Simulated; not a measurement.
**CrAgO₂: density-of-states calculation**

System: CrAgO₂ (R-3m, 4 atoms in the cell).
Method: DFT PBE+U, spin-orbit coupling, plane waves, PAW, Ueff = 3.7 eV on Cr d.

The structure derives from an entry of the Crystallography Open Database.

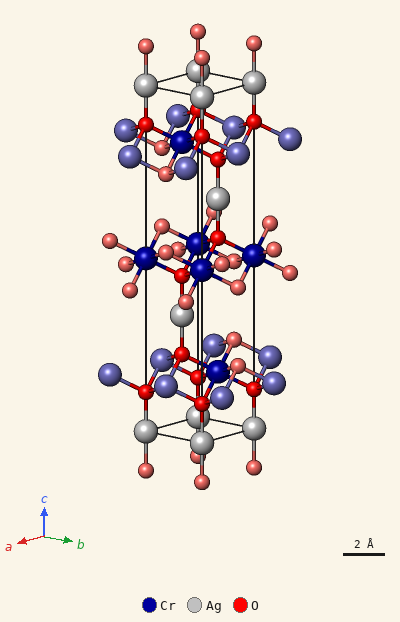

Fig. 1: The input geometry (ball-and-stick view of the cell 3 times as large as that of the calculation, set on its symmetry axes, seen at an oblique angle; neighbours outside the cell are drawn fainter). An atom can appear more than once, as a periodic image. Near neighbours in the periodic cell (some may lie outside the picture): Cr has 6 O at 2.02 Å; Ag has 2 O at 2.11 Å; O has 1 Ag at 2.11 Å and 3 Cr at 2.02 Å.

### The input
```yaml
crystal:
  lattice:
    - [1.525677864, 0.8808505255, 6.1997880084]
    - [-1.525677864, 0.8808505255, 6.1997880084]
    - [0.0, -1.7617010509, 6.1997880084]
  atoms:
    - { symbol: Cr, position: [0.5, 0.5, 0.5], spin: 3.0, spin_axis: [0.0, 0.0, 1.0] }
    - { symbol: Ag, position: [0.0, 0.0, 0.0] }
    - { symbol: O, position: [0.1133487907, 0.1133487907, 0.1133487907] }
    - { symbol: O, position: [0.8866512093, 0.8866512093, 0.8866512093] }
basis:
  ecutwfc: 420
  ecutrho_ratio: 4
kpoints:
  mp_grid: { grid: [10, 10, 10] }
hamiltonian:
  xc: pbe
  hubbard: { sites: [{ species: Cr, l: d, u_eff: 3.7 }] }
scf:
  occupations: { method: gaussian, width: 0.05 }
  lower_state_search: "off"
output:
  forces: true
  stress: true
  eigenvalues: true
  populations: true
  hubbard: { sites: [{ species: Cr, l: d }] }
  dos: { projected: true, de: 0.02 }
  write_density: true
  write_potential: true
  elf: true
  volumetric_format: npy
magnetization:
  noncollinear: true
  spin_orbit: true
checkpoint:
  read: start.run
  write: ck
  compress: false
  write_wavefunctions: false
  write_every: 100000
```

Machine: 4 threads of Arm Neoverse V1, 24 GiB of memory available, shared host.

Run as:
```bash
dft run input.yaml --threads 4 --pin off --max-ram 7168MiB --backend cpu --events-out ev --progress --plain --runs-dir out
```

### The program's output
```
Warning: output.stress: scf.convergence.dr2_threshold = 1e-7 eV (the SCF's general default) is looser than the 4e-10 eV advised for a printed stress (1e-10 eV for each atom of the cell: 4). What an SCF threshold leaves in a stress goes as its square root, and in the free energy as the threshold itself, and one threshold admits the most on a small cell: of the crystals measured, under no hybrid functional and no lock of the moments, on runs that ended without the residual-converged pass, on stresses that held no estimate of that error, the worst erred by over 100 MPa in a component at 1e-7 eV an atom and by under 5 at 1e-10. Set scf.convergence.dr2_threshold to 4e-10 eV or tighter. The threshold is an SCF's pass mark: one that does not reach it within its budget of iterations ends unconverged, or closes short of it on a stop that the run arms, and scf.convergence.dr2_threshold's page says what that costs each kind of run
basis.fft_grid_basis auto: the FFT boxes are laid along the combinations [[1, -1, 0], [0, 1, 0], [0, -1, 1]] of the cell's own vectors, 3.051, 6.445 and 3.051 Å long. The dense box has 24×45×24 points. Along the cell's own vectors, as sized, it would have 45×45×45, 3.52 times as many. Of the 6 symmetry operations that the crystal satisfies within crystal.symmetry.tolerance (time reversal apart; of a slab, those that keep its plane) the dense box along the cell's own vectors carries 6, and the one as laid loses 4 of those. basis.fft_grid_basis: typed keeps the cell's own vectors: state it where this run's energies or levels are differenced outside the engine with another run's, or held beside a run that keeps those vectors. Those combinations have planes normal to reciprocal vector 3, as the cell's own vectors have. Each planar average written beside output.write_density, output.write_potential has a row for each plane of the box: 24. The volumetric files lie along those combinations, not along the cell's own vectors: a cube or XSF file states them, and fields.json those of NumPy files.
Cr: projections on atomic orbitals take those of the free atom [Ne] 3s2 3p6 3d5 4s1, of charge +0.00 (hamiltonian.pseudopotentials.projection_atoms); the dataset's partial waves leave at most 4.0e-10 of an orbital's norm unspanned inside its sphere
Ag: projections on atomic orbitals take those of the free atom [Ar 3d10] 4s2 4p6 4d10 5s1, of charge +0.00 (hamiltonian.pseudopotentials.projection_atoms); the dataset's partial waves leave at most 9.1e-8 of an orbital's norm unspanned inside its sphere
O: projections on atomic orbitals take those of the free atom [He] 2s2 2p4, of charge +0.00 (hamiltonian.pseudopotentials.projection_atoms); the dataset's partial waves leave at most 1.5e-11 of an orbital's norm unspanned inside its sphere
Engine: dft, aarch64-unknown-linux-gnu
Pseudopotentials: kind: paw_fr
Pseudopotential: Cr, paw_fr, valence charge 14, recommended cutoff 420 eV (normal), Cr.paw#standard-fr
Pseudopotential: Ag, paw_fr, valence charge 19, recommended cutoff 420 eV (normal), Ag.paw#standard-fr
Pseudopotential: O, paw_fr, valence charge 6, recommended cutoff 420 eV (normal), O.paw#standard-fr
Functional definition: PBE
  parameter kappa = 0.804
  parameter beta = 0.06672455060314922
  exchange = pbe_x(kappa = kappa, mu = beta*pi^2/3)
  correlation = pbe_c(beta = beta)
Crystal: 4 atoms, lattice volume = 49.991 Å³
Basis set: ecut = 420 eV, 957 PW (Γ), FFT grids on a1−a2, a2, −a2+a3, exchange–correlation on 48×90×48 points (8 copies of the dense FFT grid, shifted against one another)
Bands: 54, of which v1, the nominal top of the filled ones, is band 45 counted from 1 (44 counted from 0)
Symmetry: 6 space group operations + 6 with time reversal
Magnetic group: BNS 166.101 (UNI 1331), of the structure as read, at distance tolerance 3.7e-5 Å
k-points: 116 of 1000 (time reversal used)
Projection manifold: j_resolved (fully-relativistic pseudo-atomic orbitals)
Non-local potential: Cr, projectors of the file, l = 0: 3, l = 1: 4, l = 2: 6, l = 3: 2
Non-local potential: Ag, projectors of the file, l = 0: 3, l = 1: 4, l = 2: 4, l = 3: 2
Non-local potential: O, projectors of the file, l = 0: 2, l = 1: 4, l = 2: 2
PAW form: soft (Blöchl's): semilocal exchange-correlation on the pseudo side does not see the compensation charge
PAW one-centre angular grid: Cr, 590 points (default); XC on 64 Gauss nodes
PAW one-centre angular grid: Ag, 590 points (default); XC on 96 Gauss nodes
PAW one-centre angular grid: O, 110 points (default); XC on 64 Gauss nodes
Initial density: read from a saved state, or passed on in memory by an earlier SCF of this step, an earlier step, the calling program or the single point that the run made first
Stability of the state it starts from, as read at its close in the noncollinear treatment: not read negative (Ritz values of 1 − χ₀K, real part plus size of imaginary part, from 0.56 to 0.57, by its mixing steps under the symmetry group of the SCF that read it)
Starting moments: Σ|m| = 3 μB on 1 of 4 sites; this step starts from the density that it was given
Initial wavefunctions: pseudopotential atomic-orbital guess
Functional: x = pbe(κ = 0.804, μ = 0.2195149727645171), c = pbe(β = 0.06672455060314922)
iter 1 solved again at ethr=2.38e-6 eV; its pass at ethr=3.10e-3 eV (dr2=1.07e-3 eV) is discarded
SCF iter   1: F=—  HF=-12103.986646 eV  |F-HF|=—  |Δ(HF+E_count)|=         —  Δρ=3.09e-4  dr2=6.32e-5  dr2_m=6.32e-7  ethr=2.38e-6  |M|=3.00e0 ∫|m|=3.25e0 μB  |m|>n=0.0e0 m-floor=0.0e0 τ_xc=5.5e-3 mc-row=0.0e0  β_m=0.30  ⟨swp⟩=2.1  Hψ=39908  notcnv=0
preconditioner: auto → none  [insulator: Δε(μ)=1.659 eV  Ē_g=9.279 eV  σ=0.050 eV  W_gap=1.00  n_scr=16 (ndim 8)  ℏωp=28.3 eV  f_vac=0.018  D(μ)=0.00/eV (n_scr^D=0)  ε∞_Penn≈10.3]
SCF iter   2: F=—  HF=-12103.986629 eV  |F-HF|=—  |Δ(HF+E_count)|=   1.67e-5  Δρ=1.58e-4  dr2=9.50e-6  dr2_m=4.50e-7  ethr=1.40e-7  |M|=3.00e0 ∫|m|=3.25e0 μB  |m|>n=0.0e0 m-floor=0.0e0 τ_xc=5.5e-3 mc-row=0.0e0  β_m=0.34  ⟨swp⟩=2.4  Hψ=8556  notcnv=0
SCF iter   3: F=—  HF=-12103.986627 eV  |F-HF|=—  |Δ(HF+E_count)|=   2.46e-6  Δρ=8.08e-5  dr2=2.68e-6  dr2_m=1.47e-7  ethr=2.11e-8  |M|=3.00e0 ∫|m|=3.25e0 μB  |m|>n=0.0e0 m-floor=0.0e0 τ_xc=5.5e-3 mc-row=0.0e0  β_m=0.37  ⟨swp⟩=2.1  Hψ=8780  notcnv=0
SCF iter   4: F=—  HF=-12103.986626 eV  |F-HF|=—  |Δ(HF+E_count)|=   5.60e-7  Δρ=3.41e-5  dr2=4.37e-7  dr2_m=7.90e-8  ethr=5.97e-9  |M|=3.00e0 ∫|m|=3.25e0 μB  |m|>n=0.0e0 m-floor=0.0e0 τ_xc=5.5e-3 mc-row=0.0e0  β_m=0.37  ⟨swp⟩=2.2  Hψ=9429  notcnv=0
SCF iter   5: F=-12103.986626 eV  HF=-12103.986626 eV  |F-HF|=1.06e-8  |Δ(HF+E_count)|=   7.25e-9  Δρ=1.40e-5  dr2=4.00e-8  dr2_m=2.26e-8  ethr=2.22e-10  |M|=3.00e0 ∫|m|=3.25e0 μB  |m|>n=0.0e0 m-floor=0.0e0 τ_xc=5.5e-3 mc-row=0.0e0  ⟨swp⟩=9.1  Hψ=37551  notcnv=0
SCF 1 converged in 5 iterations: F = -12103.986626 eV  dr2 = 4.00e-8
  greatest PAW one-centre occupation: 1.000 electrons in one spin orbital (limit 2), on the Ag atom at site 1 (counted from 0), in its partial waves of l = 0
```

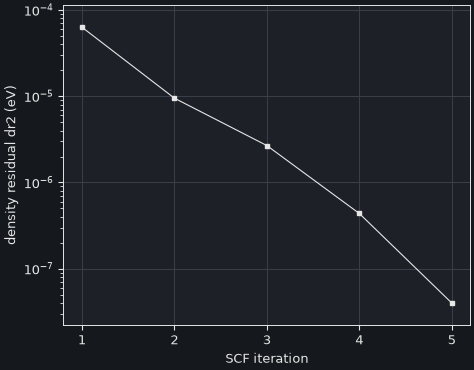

Fig. 2: Convergence of the self-consistent field: density residual dr2 against the SCF iteration. The residual falls at every step.

```
SCF converged after 5 iterations
Magnetization: |M| = 2.9986 μB,  M = (+0.0000, +0.0000, +2.9986) μB
Absolute magnetization: 3.2507 μB (∫|m|, with the PAW one-centre terms)
  site 0: m = (-0.0000, +0.0000, +2.5290) μB, |m| = 2.5290 μB  (R = 0.83 Å)
  site 1: m = (-0.0000, +0.0000, +0.0013) μB, |m| = 0.0013 μB  (R = 0.87 Å)
  site 2: m = (-0.0000, -0.0000, -0.0504) μB, |m| = 0.0504 μB  (R = 0.83 Å)
  site 3: m = (+0.0000, -0.0000, -0.0504) μB, |m| = 0.0504 μB  (R = 0.83 Å)
Free energy (F): -12103.986626 eV
Harris-Foulkes:  -12103.986626 eV  (|F-HF|=1.06e-8)
Internal energy: -12103.986626 eV  (E = F + TS)
E sigma→0 (E₀):  -12103.986626 eV
Fermi energy:    12.086518 eV
--- Per-component energies (eV) ---
  E_band       = -548.030165
  E_kinetic    = 1215.051650
  E_local      = -4743.741861  (includes V_loc(G=0)·N_el)
  E_nonlocal   = 255.906563
  E_hartree    = 2023.747764
  E_xc         = -469.456784
  E_vxc        = -597.726744  (∫ρ·V_xc dr)
  E_hubbard    = 1.913242  (on-site DFT+U / exact-exchange correction)
  E_vhub       = -4.111659  (the Hubbard potential's part of the band-sum identity)
  E_paw        = -5415.348450  (= ΣΔE_a)
  E_vpaw       = -720.903277  (= ΣTr[D̂ρ^β])
  E_aug_tail   = 0.005363  (compensation charges beyond the density's cutoff)
  E_ewald      = -4972.064113
  E_smearing   = -0.000000  (= −TS)
  E_closure    = 0.000000  (closes the sum)
  Σ components = -12103.986626   (vs F -12103.986626, Δ=0.00e0)
--- Hubbard shell moments (per corrected site; Tr N, ν in electrons; μ in μ_B) ---
  shell 0: Tr N=4.2909  μ_S=(-0.0000, +0.0000, +2.9714)  μ_L=(+0.0000, -0.0000, -0.0339)  μ=(-0.0000, +0.0000, +2.9375)  ν=0.0232 along (-0.000, +0.000, +1.000)
--- Forces (eV/Å), atoms counted from 1 ---
  atom   1  Cr     0.00000000     0.00000000    -0.00000000
  atom   2  Ag     0.00000000     0.00000000     0.00000000
  atom   3  O      0.00000000    -0.00000000    -0.01334606
  atom   4  O     -0.00000000     0.00000000     0.01334606
  max |Σ_I F_I| component: 9.54e-18 eV/Å
--- Stress (GPa, compression-positive) ---
       -0.022779       0.000000       0.000000
        0.000000      -0.022779       0.000000
        0.000000       0.000000       0.046823
  P = ⅓ Tr σ = 0.0004 GPa (0.004 kbar)
--- Band table (eV; the first three rows and the last of 116) ---
  k-point 0: bands = ["-79.4805", "-79.4780", "-61.3352", "-58.2190", "-46.4931", "-46.4925", "-41.4189", "-41.4182", "-41.3636", "-41.3636", "-33.0276", "-32.7342", "-32.2667", "-29.8646", "-29.4430", "-29.2624", "-7.4604", "-7.4191", "-6.0026", "-5.9436", "4.1018", "5.0095", "6.4616", "6.4804", "6.6439", "6.7969", "7.2407", "7.2601", "7.6928", "7.7173", "8.1667", "8.1826", "8.5245", "8.6307", "8.6737", "8.6953", "8.9490", "9.1726", "9.3188", "9.4359", "9.6650", "9.6997", "9.7557", "9.7905", "9.8350", "12.9141", "13.2743", "15.0530", "15.0686", "15.3117", "15.3318", "16.0358", "16.7749", "16.8112"]
  k-point 1: bands = ["-79.4799", "-79.4777", "-61.3329", "-58.2184", "-46.4948", "-46.4942", "-41.4198", "-41.4192", "-41.3680", "-41.3678", "-33.0352", "-32.7323", "-32.2751", "-29.8733", "-29.4400", "-29.2719", "-7.3666", "-7.3327", "-6.0021", "-5.9495", "4.2355", "5.0951", "6.2044", "6.5693", "6.7763", "6.9684", "6.9827", "7.2810", "7.7008", "7.7220", "8.1893", "8.2181", "8.3810", "8.5910", "8.7403", "8.9267", "8.9697", "8.9941", "9.1028", "9.1704", "9.3211", "9.6138", "9.7990", "9.9394", "10.0992", "13.0664", "13.4435", "14.7876", "15.0129", "15.3054", "15.4577", "16.0843", "16.4971", "16.7325"]
  k-point 2: bands = ["-79.4783", "-79.4767", "-61.3277", "-58.2158", "-46.4995", "-46.4989", "-41.4229", "-41.4223", "-41.3787", "-41.3785", "-33.0553", "-32.7273", "-32.2964", "-29.8967", "-29.4327", "-29.2964", "-7.1127", "-7.0961", "-6.0107", "-5.9705", "4.5984", "5.3110", "5.7315", "6.5224", "6.8308", "7.0161", "7.2936", "7.3557", "7.5402", "7.7638", "7.9505", "8.2524", "8.3261", "8.4247", "8.4870", "8.6758", "8.7691", "8.8346", "8.9045", "9.3125", "9.4121", "9.5176", "9.8905", "10.0894", "10.3652", "13.4040", "13.6702", "14.4168", "14.9154", "15.2438", "15.7746", "16.1362", "16.2085", "16.5943"]
  k-point 115: bands = ["-79.4795", "-79.4787", "-61.3354", "-58.2189", "-46.4930", "-46.4925", "-41.4187", "-41.4184", "-41.3636", "-41.3636", "-33.0276", "-32.7343", "-32.2668", "-29.8646", "-29.4431", "-29.2624", "-7.3615", "-7.3141", "-6.1553", "-6.0994", "4.9666", "6.3448", "6.5387", "6.5425", "6.5735", "6.6160", "6.9263", "6.9326", "7.5624", "7.5731", "7.6667", "7.6732", "8.1399", "8.1562", "8.1789", "8.1838", "8.3586", "8.3796", "9.1123", "9.1552", "10.2289", "10.2998", "10.3276", "10.3946", "10.6127", "14.4069", "14.4155", "14.9364", "14.9532", "15.3076", "15.3268", "15.8104", "16.2561", "16.6805"]
Occupation matrices written to [file]
--- Löwdin populations: 4 sites ---
  site symbol       q [e]
     0     Cr     12.6881
     1     Ag     18.4667
     2      O      6.8258
     3      O      6.8258
  spilling = 0.004304 (of n_electrons = 45.000000)
--- Occupation matrices: 1 shell (run DFT+U table (all-electron-ortho-atomic); ε = 1.48e-2) ---
  Cr0 d_3D: site group D3d (-3m)
  Cr0 d_3D spinor Tr n = 4.2909  λ = 0.063 0.075 0.075 0.223 0.224 0.337 0.338 0.985 0.986 0.986  [3× z2 0.33 E1/2g(0.67) | 2× xz 0.28 E1/2g(0.50) | 2× xz 0.30 E1/2g(0.50) | 3× z2 0.33 E1/2g(0.67)]
  Tr n, λ and their labels are of the run-group-symmetrised matrices; stabiliser: 12 of 24 elements of G0×{1,Θ} (closed), max defect 3.6e-15 at τ = 3.1e-3
```

### File populations.tsv
```
# site	symbol	l	j	q
# orbitals = lowdin
# n_electrons = 45.000000
# spilling = 0.004304
# projection_atom_Cr: [Ne] 3s2 3p6 3d5 4s1
# projection_atom_Ag: [Ar 3d10] 4s2 4p6 4d10 5s1
# projection_atom_O: [He] 2s2 2p4
0	Cr	0_3S	0.5	1.992436
0	Cr	0_4S	0.5	0.409288
0	Cr	1_3P	0.5	1.997456
0	Cr	1_3P	1.5	3.994757
0	Cr	2_3D	1.5	1.749928
0	Cr	2_3D	2.5	2.544191
1	Ag	0_4S	0.5	1.993341
1	Ag	0_5S	0.5	0.730127
1	Ag	1_4P	0.5	1.998854
1	Ag	1_4P	1.5	3.997358
1	Ag	2_4D	1.5	3.914061
1	Ag	2_4D	2.5	5.832970
2	O	0_2S	0.5	1.776851
2	O	1_2P	0.5	1.682420
2	O	1_2P	1.5	3.366514
3	O	0_2S	0.5	1.776851
3	O	1_2P	0.5	1.682420
3	O	1_2P	1.5	3.366514
```

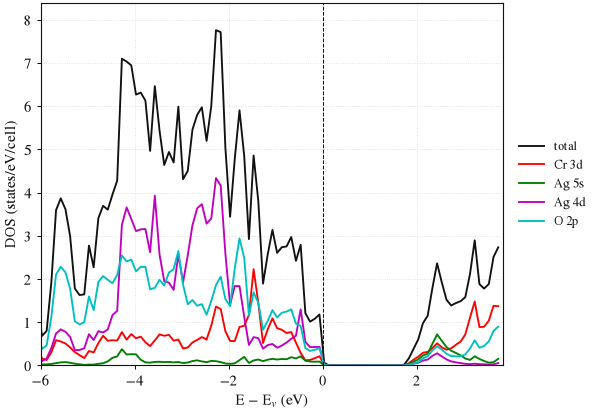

Fig. 3: Density of states (projected on Löwdin-orthogonalised atomic shells), with energies from the valence-band top. There is a gap of 1.66 eV on the k-point mesh.

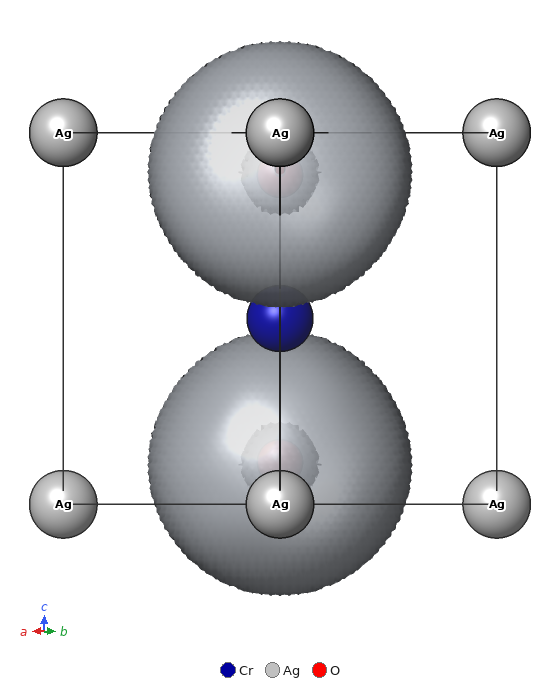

Fig. 4: Isosurface of the electron localisation function at 0.6 (grey), seen along [110]. Core shells and regions of very low density are left out. Sticks mark near contacts. The outline is the calculation cell. Along the contacts the grid gives the following. Cr–O (2.02 Å): the ELF is about 0.20 at the midpoint. Ag–O (2.11 Å): the ELF peaks at about 0.85 in the valence shell of O, 0.6 Å from its nucleus, and drops to about 0.15 between the two atoms. The fields are those of the smooth PAW valence density.

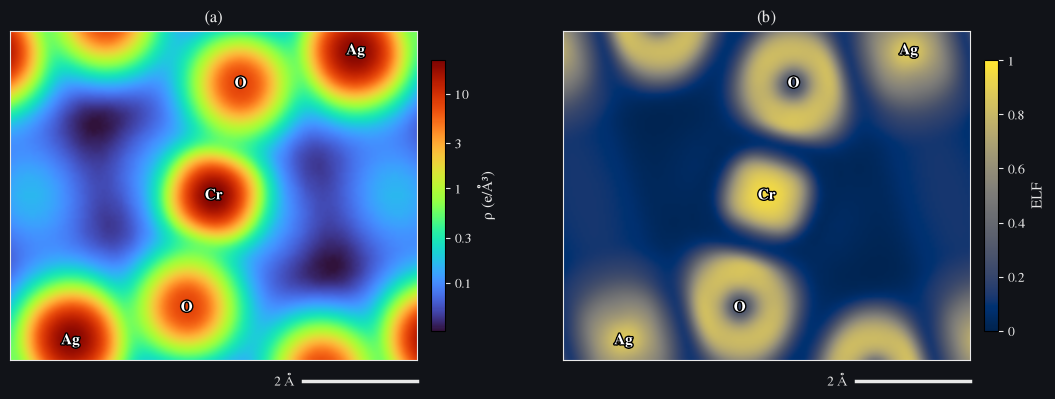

Fig. 5: (a) valence pseudo-density; (b) electron localisation function on the (011̄) plane of the calculation cell. The section cuts through Cr, Ag and O sites. Cr–O (2.02 Å): ρ at the midpoint is about 0.57 e/Å³; the ELF is about 0.20 at the midpoint. Ag–O (2.11 Å): ρ at the midpoint is about 0.61 e/Å³; the ELF peaks at about 0.85 in the valence shell of O, 0.6 Å from its nucleus, and drops to about 0.15 between the two atoms. Away from the nuclei the density in this plane falls to 0.03 e/Å³ at its lowest. The strong features right at Cr and Ag lie inside the PAW spheres (semicore, d or f shells) and say nothing about bonding.

### Summary

- outcome: converged
- space group (tolerance 0.01 Å): R-3m (166)
- electrons treated: 45
- free energy: −12103.9866 eV
- Fermi energy: 12.087 eV
- gap on the k-point mesh: 1.66 eV
- net moment of the cell: 3.00 μB
- integrated absolute moment: 3.25 μB
- pressure: 0.00 GPa
- largest force (length of the vector): 0.013 eV/Å
- wall time: 34 s (CPU time 2.2 min)
- peak memory: 1.3 GiB

### Notes

The program warns: the SCF threshold is looser than advised for the printed stress.
